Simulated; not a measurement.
# Si_i (4-fold void) in Si3N4 (P6_3/m), charge +2, part 2 of 2

Wanted: the geometry of Si_i (4-fold void) at charge +2 in Si3N4 (P6_3/m), and the states that it brings. We take a cell of 126 host atoms with 1 Si put in.

Plane-wave PAW DFT, PBEsol; relaxation and single points of a defect supercell at fixed charge in a uniform background.

So far: The starting structure; Relaxation, PBEsol.

**2. Relaxation, PBEsol (continued)**

Level of this step: plane-wave PAW DFT, PBEsol; relaxation of all atoms of a defect supercell at fixed charge in a uniform background; PAW set soft_1.

Step by step:

```
step  energy less that of the first step (eV)  largest force component (eV/Å)
   1                                   0.0000                          8.0124
   2                                  -4.6626                          4.5295
   3                                  -6.8969                          0.2409
   4                                  -6.9247                          0.2025
   5                                  -6.8661                          0.6308
   6                                  -6.9486                          0.0505
   7                                  -6.9510                          0.0378
   8                                  -6.9518                          0.0233
   9                                  -6.9525                          0.0111
```

Relaxation step 5 was tried and not accepted.

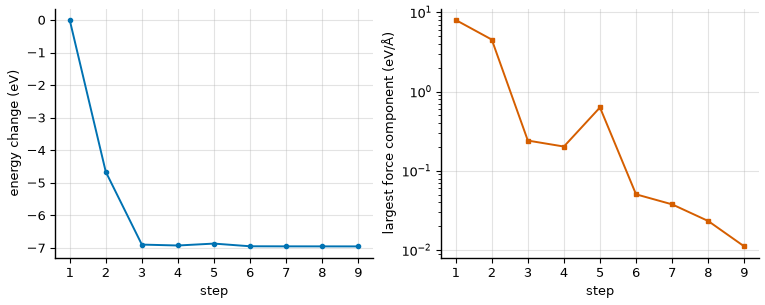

Energy and largest force along the relaxation.

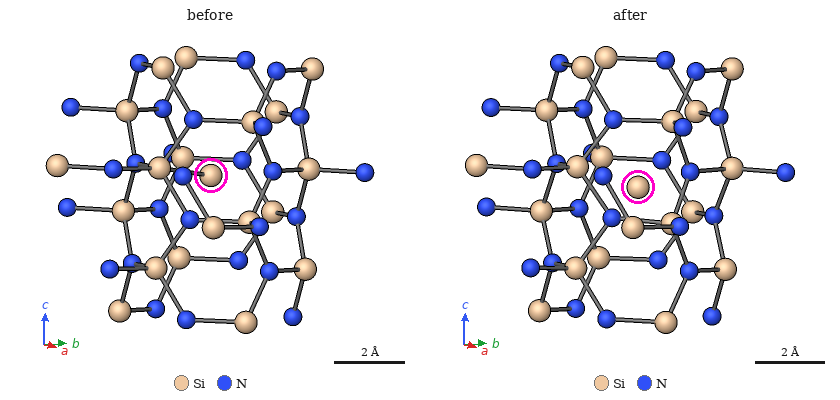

Before and after: the atoms that start within 5 Å of the centre. Si127, which moves most, is ringed if it is among them.

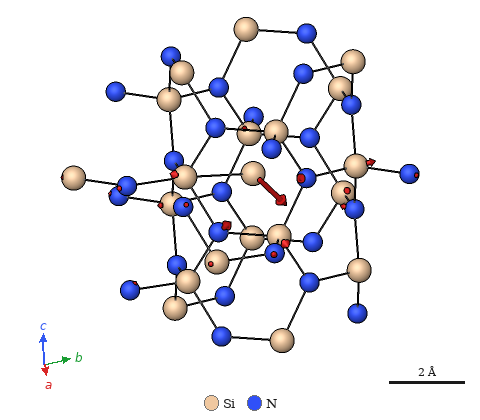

Displacements in the relaxation from the typed sites near the centre, exaggerated, the mean shift taken out; the longest in the cell stands for 0.51 Å.

The atoms that moved most (Å, from the sites as typed, ahead of the random displacement, the mean shift of all atoms taken out):

```
 atom      dx      dy      dz  length
Si127  -0.322   0.157  -0.356   0.505
  N29  -0.133   0.029   0.041   0.142
  Si5   0.076   0.098  -0.038   0.130
  N35  -0.069  -0.092  -0.029   0.118
 Si11  -0.059   0.089   0.022   0.109
  Si2   0.088  -0.043   0.038   0.105
  N38   0.026  -0.065   0.019   0.072
 Si16  -0.064  -0.011  -0.005   0.065
```

The largest force component ends at 0.0111 eV/Å, within the tolerance of 0.02 eV/Å. The energy fell by 6.95 eV, counted from the randomly displaced start.

Neighbours of Si127 at the end:

```
atom  distance (Å)
 N35         2.168
 N29         2.209
 N38         2.484
 N25         2.488
 Si5         2.706
 N40         2.722
 Si2         2.728
 N31         2.748
Si11         2.787
```

**3. Single point on the relaxed structure**

The relaxed structure is kept and the sampling changed to a 2×2×2 shifted mesh. This run also reports how far each state near the gap is spread.

The sampling is now a 2×2×2 shifted mesh.

The input, qp2.point/input.yaml:

```yaml
crystal:
  checkpoint: "../qp2.relax.run"
  host: checkpoint
total_charge: 2
basis:
  ecutwfc: 420
  xc_grid: 2
hamiltonian:
  xc: pbesol
  pseudopotentials: { kind: paw, paw: { folder: soft_1 }, xc_functional: pbe }
kpoints:
  mp_grid: { grid: [2, 2, 2], shift: [0.5, 0.5, 0.5] }
scf:
  occupations: { method: fermi_dirac, width: 0.01 }
  max_iter: 80
output:
  forces: true
  eigenvalues: true
  charged_corrections:
    epsilon: [4.29, 4.29, 4.37]
    static_epsilon: [8.29, 8.29, 8.25]
    defect_position: [0.353657, 0.639349, 0.218405]
  eigenstates: { localisation: true }
  populations: true
  band_densities: [{ bands: [v1, v1] }, { bands: [c1, c1] }]
  write_density: true
  write_potential: true
  volumetric_format: npy
  elf: true
checkpoint:
  read: "../qp2.relax.run"
  write: "../qp2.point.run"
  compress: false
  write_wavefunctions: false
  write_every: 100000
```

Launch:

```bash
$ dft run input.yaml --threads 8 --pin off --max-ram 15073MiB --backend cpu --events-out ev --progress --plain --runs-dir out
```

Numbers of over 12 decimals in the logs are rounded to 6 here.

Log:

```text
[...]
crystal.checkpoint: the structure is that of <dir>, a `relax` run, at its step 9: its result, under pbesol at a charge of 2 e; 127 atoms read, 0 with a starting moment; crystal.structure_sha256 for this input is
[...]
Crystal: 127 atoms, lattice volume = 1318.628 Å³
Basis set: ecut = 420 eV, 25805 PW (Γ), exchange–correlation on 180×180×120 points (8 copies of the dense FFT grid, shifted against one another)
Bands: 416, of which v1, the nominal top of the filled ones, is band 289 counted from 1 (288 counted from 0)
Symmetry: 1 space group operations
[...]
k-points: 4 of 8 (time reversal used)
[...]
Stability of the state it starts from, as read at its close in the unpolarized treatment: not read negative (Ritz values of 1 − χ₀K, real part plus size of imaginary part, from 1.1 to 2.4, by its mixing steps under no symmetry)
[...]
iter 1 solved again at ethr=4.78e-8 eV; its pass at ethr=3.10e-3 eV (dr2=2.76e-4 eV) is discarded
[...]
SCF iter   4: F=-61601.441856 eV  HF=-61601.441856 eV  |F-HF|=8.34e-9  |Δ(HF+E_count)|=   7.61e-9  Δρ=1.49e-6  dr2=3.47e-8  ethr=1.73e-11  ⟨swp⟩=14.8  Hψ=11818  notcnv=0
SCF 1 converged in 4 iterations: F = -61601.441856 eV  dr2 = 3.47e-8
[...]
SCF converged after 4 iterations
Free energy (F): -61601.441856 eV
[...]
Internal energy: -61601.441856 eV  (E = F + TS)
E sigma→0 (E₀):  -61601.441856 eV
Fermi energy:    9.297178 eV
[...]
--- Forces (eV/Å), atoms counted from 1 ---
  atom   1  Si    -0.00229495     0.00007199    -0.00116224
  atom   2  Si     0.00607025     0.00014040     0.00380107
  [... 2 atoms left out ...]
  atom   5  Si     0.00031551    -0.00204891    -0.00480979
  [... 5 atoms left out ...]
  atom  11  Si    -0.00411609    -0.00605719    -0.00384530
  [... 13 atoms left out ...]
  atom  25  N      0.00428007    -0.00137471     0.00263169
  [... 3 atoms left out ...]
  atom  29  N      0.00606156     0.00862119     0.00139726
  [... 5 atoms left out ...]
  atom  35  N     -0.00028575    -0.00775206    -0.00634050
  [... 2 atoms left out ...]
  atom  38  N      0.00003398    -0.00355431     0.00436634
  [... 8 atoms left out ...]
  atom  47  Si     0.00228735    -0.01130436     0.00724299
  [... 23 atoms left out ...]
  atom  71  N      0.00250984     0.00221250    -0.00013700
  [... 55 atoms left out ...]
  atom 127  Si    -0.00660036     0.00881542     0.00303354
  max |Σ_I F_I| component: 3.56e-5 eV/Å
[...]
F Makov-Payne    = n/a  (the rows are of the electrons' constant alone; dft place-levels tells what screens the charge)
[...]
--- Band table (eV) ---
[...]
[... further k-points left out ...]
--- Löwdin populations: 127 sites ---
  site symbol       q [e]
     0     Si      2.6328
     1     Si      2.6742
  [... 2 atoms left out ...]
     4     Si      2.6664
  [... 5 atoms left out ...]
    10     Si      2.6658
  [... 13 atoms left out ...]
    24      N      5.8456
  [... 3 atoms left out ...]
    28      N      5.8138
  [... 5 atoms left out ...]
    34      N      5.8172
  [... 2 atoms left out ...]
    37      N      5.8428
  [... 8 atoms left out ...]
    46     Si      2.6483
  [... 23 atoms left out ...]
    70      N      5.8810
  [... 55 atoms left out ...]
   126     Si      3.3196
  spilling = 0.013975 (of n_electrons = 578.000000)
--- Band densities, each state counted as filled ---
  window                                       electrons  max residual (eV)  cut levels
  bands: [v1, v1]                               2.000000             3.1e-9           0
  bands: [c1, c1]                               2.000000             2.5e-4           0
```

It took 1.9 min on 8 threads of Arm Neoverse V2, shared host; peak memory 9 GiB; 15 min of CPU time.

Under PBEsol at a 2×2×2 shifted mesh the largest force component on this structure is 0.01 eV/Å.

From eigenstates.tsv, first k-point; energies on the run's zero. The participation number counts the atoms that a state is spread over, of 127; bands count from 0.

```
spin  band  energy (eV)  occupation  participation  largest share on  share
both   283        7.806        2.00           55.3              N107   0.04
both   284        7.879        2.00           36.0              N108   0.06
both   285        7.957        2.00           41.7               N65   0.07
both   286        7.971        2.00           41.4               N61   0.08
both   287        8.066        2.00           50.7               N19   0.06
both   288        8.085        2.00           16.1             Si127   0.18
both   289       10.427        0.00            3.5             Si127   0.53
both   290       11.997        0.00            7.3             Si127   0.34
both   291       12.267        0.00            9.0             Si127   0.30
both   292       12.774        0.00           70.9              Si86   0.04
both   293       12.804        0.00           76.1              Si11   0.04
```

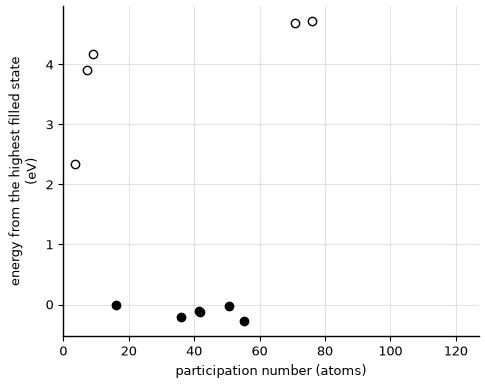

States next to the filling edge at the first k-point: energy against spread. Filled marks are occupied, open marks empty.

Under PBEsol at the first k-point of a 2×2×2 shifted mesh, the highest filled state is spread over 16 of 127 atoms, and the lowest empty one, 2.34 eV above it, is spread over 3 of 127 atoms.

Valence electrons by atom (Löwdin), nearest atoms first, with the excess over far atoms of the same element, which can also hold differences between inequivalent host sites (the log counts sites from 0):

```
 atom  distance from the centre (Å)  electrons  excess
Si127                          0.50      3.320   0.686
  N29                          2.07      5.814  -0.082
  N35                          2.10      5.817  -0.079
  N25                          2.18      5.846  -0.050
  Si2                          2.31      2.674   0.041
  N71                          2.53      5.881  -0.015
  Si5                          2.71      2.666   0.033
  N38                          2.90      5.843  -0.053
```

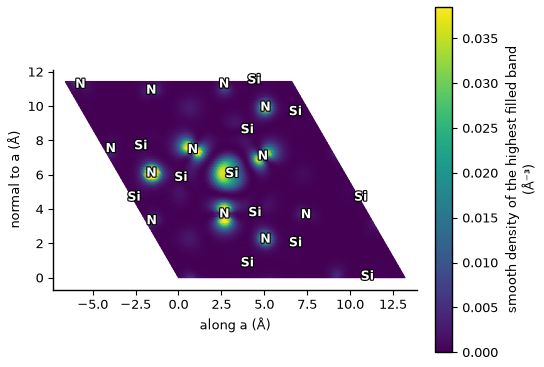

Smooth density of the highest filled band in the ab plane at fractional z = 0.218, through the centre, with atoms of Si and N within 0.45 Å of it.

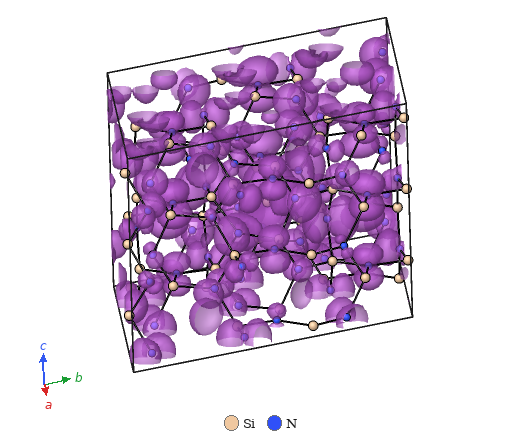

Surface of smooth density of the highest filled band = 0.0032 Å⁻³, which holds about 70 % of the integral of its size. Bonds to atoms that aren't drawn are left out.

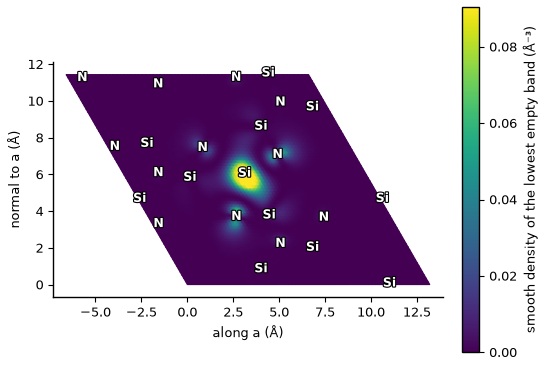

Smooth density of the lowest empty band in the ab plane at fractional z = 0.218, through the centre, with atoms of Si and N within 0.45 Å of it.

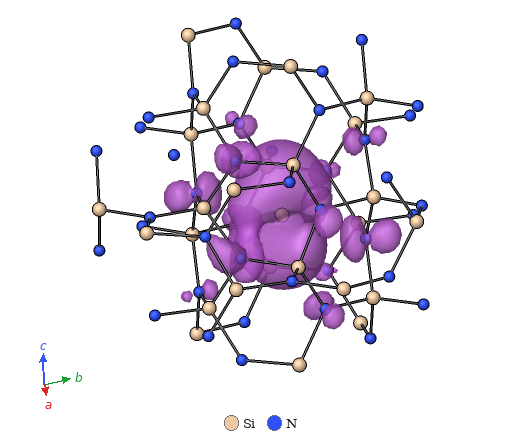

Surface of smooth density of the lowest empty band = 0.016 Å⁻³, which holds about 70 % of the integral of its size. Atoms within 5.5 Å of the centre are drawn. Bonds to atoms that aren't drawn are left out.

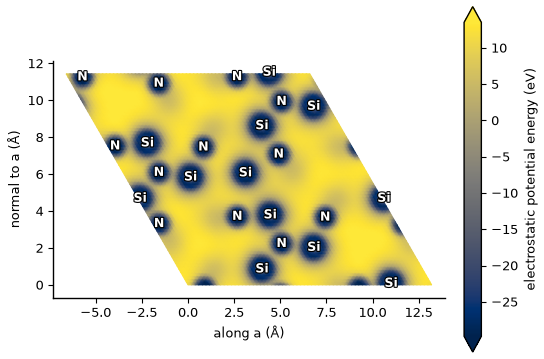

Electrostatic potential energy in the ab plane at fractional z = 0.218, through the centre, with atoms of Si and N within 0.45 Å of it. With pseudopotentials it is smooth inside the atoms' cores, unlike the true potential.

**4. Results**

| Property | Result |
| --- | --- |
| charge | +2 |
| total moment | none, the run has no spin polarisation |
| energy gained in the first finished relaxation of this state as set up | 6.95 eV, from the start as set up |
| largest displacement from the places given at the start | 0.51 Å |
| neighbours of Si127 | N 2.17, N 2.21, N 2.48, N 2.49, Si 2.71, N 2.72, Si 2.73, N 2.75 Å |
| highest filled state at the first k-point | spread over 16 of 127 atoms |
| lowest empty state at the first k-point | 2.34 eV above it, spread over 3 of 127 atoms |

What this shows: At charge +2 the cell relaxes by 6.95 eV from its start (a figure that depends in part on that start) in its first finished relaxation; after the last one (PBEsol) atoms stand up to 0.51 Å from the places given at the start; at the first k-point the highest filled state is spread over 16 of 127 atoms and the lowest empty one lies 2.34 eV above it. The energy fell by 6.953 eV from the randomly displaced start; against the sites as typed, Si127 ends farthest off, by 0.51 Å, once the mean shift is taken out. Keep in mind: the images are only 8.7 Å apart; PBEsol makes the gap too small and tends to spread out bound carriers.

[Logs are printed without paths, hosts, clocks, repeated set-up lines and the standing remarks that a program may print on its own settings, such as how far it seeks lower states.]

[Hosts, paths, dates, database ids (printed as entryN), source tags and the programs' standing remarks are cut or masked in the printed files.]

[A defect's name tells the site on which it was built; relaxed atoms can leave that site.]

[For some hosts the program warned that the k-mesh of the response run may be too coarse for force constants and the static dielectric constant; such warnings are not shown here.]
